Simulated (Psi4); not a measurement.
# C2H3N (acetonitrile): SVWN5/def2-TZVP

Aim: the energy change on altering one bond length of C2H3N (acetonitrile) at SVWN5/def2-TZVP, from 2 runs. 

The calculation is run with Psi4 1.11.

3 further runs of the same task are left out: 1 that didn't finish, 2 set aside as unsound or not needed.

**What was measured.**

From NIST CCCBDB, for the gas: dipole moment 3.92 D.

The results are compared with them further down.

## Step 1: Starting point

C2H3N has 6 atoms, charge 0, and is taken as a singlet. SMILES: `CC#N`. Geometry: relaxed at PBE0-D4/def2-TZVP.

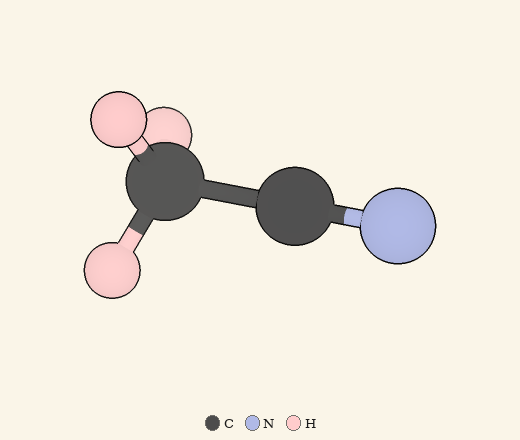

Viewed from a chosen angle; carbon dark grey, nitrogen light blue, hydrogen pink.

## Step 2: Energy and gradient at SVWN5/def2-TZVP

Input file job.py:

```python
import psi4

psi4.set_memory('2200 MB')
psi4.set_num_threads(1)
psi4.set_output_file('psi4.out', False)

molecule = psi4.geometry("""
C     -0.280940     0.335300    -0.214270
C      0.554920    -0.662210     0.423280
N      1.217610    -1.453160     0.928690
H      0.116120     0.582760    -1.199830
H     -1.297020    -0.044950    -0.329220
H     -0.310690     1.242250     0.391350
symmetry c1
""")

options = {'basis': 'def2-TZVP', 'reference': 'rks', 'puream': True, 'e_convergence': 1e-09, 'd_convergence': 1e-08, 'scf_type': 'pk', 'dft_radial_points': 99, 'dft_spherical_points': 590}
psi4.set_options(options)

energy_value, wavefunction = psi4.gradient('scf', dft_functional={"name": "SVWN5", "x_functionals": {"LDA_X": {}}, "c_functionals": {"LDA_C_VWN": {}}}, molecule=molecule, return_wfn=True)
psi4.oeprop(wavefunction, 'WIBERG_LOWDIN_INDICES', 'QUADRUPOLE', 'DIPOLE')
print('gradient / Eh bohr^-1')
print(energy_value.np.round(6))
print(f'energy = {wavefunction.energy():.10f} Eh')
```

Run with:

```
$ python job.py
```

psi4.out:

```text
[...]
  Running in c1 symmetry.
[...]
  Nuclear repulsion =   58.755196754850189
[...]
  Multiplicity = 1
[...]
  Nalpha       = 11
  Nbeta        = 11
[...]
    Number of basis functions: 111
[...]
   @RKS iter   1:  -131.23116056462740   -1.93508e-01   8.25489e-03 DIIS/ADIIS
[...]
   @RKS iter  11:  -131.62600835611497   -4.54747e-13   1.16958e-09 DIIS
[...]
    Orbital Energies [Eh]
    ---------------------
    Doubly Occupied:
       1A    -13.858308     2A     -9.833488     3A     -9.825867
       4A     -0.827254     5A     -0.712207     6A     -0.472831
       7A     -0.426669     8A     -0.426668     9A     -0.313312
      10A     -0.304394    11A     -0.304393
[...]
  @RKS Final Energy:  -131.62600835611497
   => Energetics <=
    Nuclear Repulsion Energy =             58.7551967548501892
    One-Electron Energy =                -294.1438025438259274
    Two-Electron Energy =                 121.3261489258104291
    DFT Exchange-Correlation Energy =     -17.5635514929496601
    Empirical Dispersion Energy =           0.0000000000000000
    VV10 Nonlocal Energy =                  0.0000000000000000
    Total Energy =                       -131.6260083561149656
[...]
  -Total Gradient:
     Atom            X                  Y                   Z
    ------   -----------------  -----------------  -----------------
       1       -0.008776968943     0.010477429791    -0.006693101235
       2        0.013191777446    -0.015743640713     0.010061851886
       3       -0.008519242619     0.010165409832    -0.006498832324
       4       -0.002059801443    -0.001574562680     0.005631950886
       5        0.005840882845     0.001934175060     0.000764886694
       6        0.000323314531    -0.005258625544    -0.003266889372
[...]
 Multipole Moments:
 ------------------------------------------------------------------------------------
     Multipole            Electronic (a.u.)      Nuclear  (a.u.)        Total (a.u.)
 ------------------------------------------------------------------------------------
 L = 1.  Multiply by 2.5417464519 to convert [e a0] to [Debye]
 Dipole X            :          1.7715851           -2.6916652           -0.9200801
 Dipole Y            :         -2.1141766            3.2122445            1.0980679
 Dipole Z            :          1.3512833           -2.0530444           -0.7017610
 Magnitude           :                                                    1.5952332
 L = 2.  Multiply by 1.3450342976 to convert [e a0^2] to [Debye ang]
 Quadrupole XX       :        -53.5748277           39.8621544          -13.7126733
 Quadrupole XY       :         41.5188327          -40.8633563            0.6554764
[...]
```

The script printed:

```text
gradient / Eh bohr^-1
[[-0.008777  0.010477 -0.006693]
 [ 0.013192 -0.015744  0.010062]
 [-0.008519  0.010165 -0.006499]
 [-0.00206  -0.001575  0.005632]
 [ 0.005841  0.001934  0.000765]
 [ 0.000323 -0.005259 -0.003267]]
energy = -131.6260083561 Eh
```

Wall time 19 s (1 thread of AMD EPYC 7B13 (Zen 3), shared host); peak memory 0.75 GiB.

## Step 3: The distorted shape

Input file input.inp:

```
memory 2200 MB

molecule molecule1 {
  C     -0.698877     0.834063    -0.533050
  C      0.554920    -0.662210     0.423280
  N      1.217610    -1.453160     0.928690
  H     -0.301817     1.081523    -1.518610
  H     -1.714957     0.453813    -0.648000
  H     -0.728627     1.741013     0.072570
  symmetry c1
  no_reorient
  no_com
}

set {
  basis def2-TZVP
  reference rks
  puream true
  e_convergence 1e-09
  d_convergence 1e-08
  scf_type pk
  dft_radial_points 99
  dft_spherical_points 590
}

energy_value, wavefunction = gradient("scf", dft_functional={"name": "SVWN5", "x_functionals": {"LDA_X": {}}, "c_functionals": {"LDA_C_VWN": {}}}, return_wfn=True)
oeprop(wavefunction, "MULLIKEN_CHARGES", "MAYER_INDICES", "LOWDIN_CHARGES")
print_variables()
```

Run with:

```
$ psi4 input.inp input.out -n 1
```

input.out:

```text
[...]
  Running in c1 symmetry.
[...]
  Nuclear repulsion =   50.784985523722156
[...]
  Multiplicity = 1
[...]
  Nalpha       = 11
  Nbeta        = 11
[...]
    Number of basis functions: 111
[...]
   @RKS iter   1:  -131.15132922596655   -5.02730e-01   8.02944e-03 DIIS/ADIIS
[...]
   @RKS iter  12:  -131.51118475304875   -5.00222e-12   5.42124e-09 DIIS
[...]
    Orbital Energies [Eh]
    ---------------------
    Doubly Occupied:
       1A    -13.863430     2A     -9.882659     3A     -9.842726
       4A     -0.822560     5A     -0.671105     6A     -0.411958
       7A     -0.411957     8A     -0.401364     9A     -0.313596
      10A     -0.313596    11A     -0.311448
[...]
  @RKS Final Energy:  -131.51118475304875
   => Energetics <=
    Nuclear Repulsion Energy =             50.7849855237221561
    One-Electron Energy =                -278.2216394383802935
    Two-Electron Energy =                 113.2990352120300486
    DFT Exchange-Correlation Energy =     -17.3735660504206528
    Empirical Dispersion Energy =           0.0000000000000000
    VV10 Nonlocal Energy =                  0.0000000000000000
    Total Energy =                       -131.5111847530487523
[...]
 Multipole Moments:
 ------------------------------------------------------------------------------------
     Multipole            Electronic (a.u.)      Nuclear  (a.u.)        Total (a.u.)
 ------------------------------------------------------------------------------------
 L = 1.  Multiply by 2.5417464519 to convert [e a0] to [Debye]
 Dipole X            :        -10.4084621            9.2863542           -1.1221080
 Dipole Y            :         12.4217399          -11.0825880            1.3391519
 Dipole Z            :         -7.9388798            7.0830148           -0.8558650
 Magnitude           :                                                    1.9454972
[...]
  -Total Gradient:
     Atom            X                  Y                   Z
    ------   -----------------  -----------------  -----------------
       1       -0.024910906749     0.029734114501    -0.018997837588
       2        0.064093650341    -0.076490693476     0.048886358356
       3       -0.013446769464     0.016048081280    -0.010256059897
       4       -0.014053381216     0.010330795442     0.000782578424
       5       -0.001437678277     0.015934180499    -0.006989655369
       6       -0.010244946598     0.004443754956    -0.013425545078
[...]
  Mulliken Charges: (a.u.)
   Center  Symbol    Alpha    Beta     Spin     Total
       1     C     3.21037  3.21037  0.00000 -0.42075
       2     C     3.12420  3.12420  0.00000 -0.24841
       3     N     3.47012  3.47012  0.00000  0.05976
       4     H     0.39843  0.39843  0.00000  0.20313
       5     H     0.39843  0.39843  0.00000  0.20313
       6     H     0.39844  0.39844  0.00000  0.20313
   Total alpha = 11.00000, Total beta = 11.00000, Total charge = -0.00000
  Lowdin Charges: (a.u.)
   Center  Symbol    Alpha    Beta     Spin     Total
[...]
```

Wall time 20 s (1 thread of AMD EPYC 7B13 (Zen 3), shared host); peak memory 0.74 GiB.

## Step 4: Summary of results

Level: SVWN5/def2-TZVP.

| quantity | value |
| --- | --- |
| first shape: total energy | -131.62601 Eh |
| first shape: dipole moment | 4.05 D |
| first shape: HOMO energy | -8.28 eV |
| first shape: LUMO energy | -0.39 eV |
| first shape: HOMO–LUMO gap | 7.89 eV |
| first shape: largest force on an atom | 1.176 eV/Å |
| distorted shape: total energy | -131.51118 Eh |
| distorted shape: dipole moment | 4.94 D |
| distorted shape: HOMO energy | -8.47 eV |
| distorted shape: LUMO energy | -4.06 eV |
| distorted shape: HOMO–LUMO gap | 4.41 eV |
| distorted shape: largest force on an atom | 5.714 eV/Å |
| energy change with the C1–C2 bond stretched from 1.449 to 2.174 Å | 3.125 eV |

**Reading.** With the C1–C2 bond stretched from 1.449 to 2.174 Å the energy rises by 3.12 eV (301 kJ/mol). The first shape isn't relaxed at this level, so the change isn't measured from a minimum. The largest force (first shape) is 1.18 eV/Å: the shape isn't a stationary point for this species at this level. The measured dipole moment is 3.92 D (NIST CCCBDB); the computed value is 0.13 D (3 %) too high.
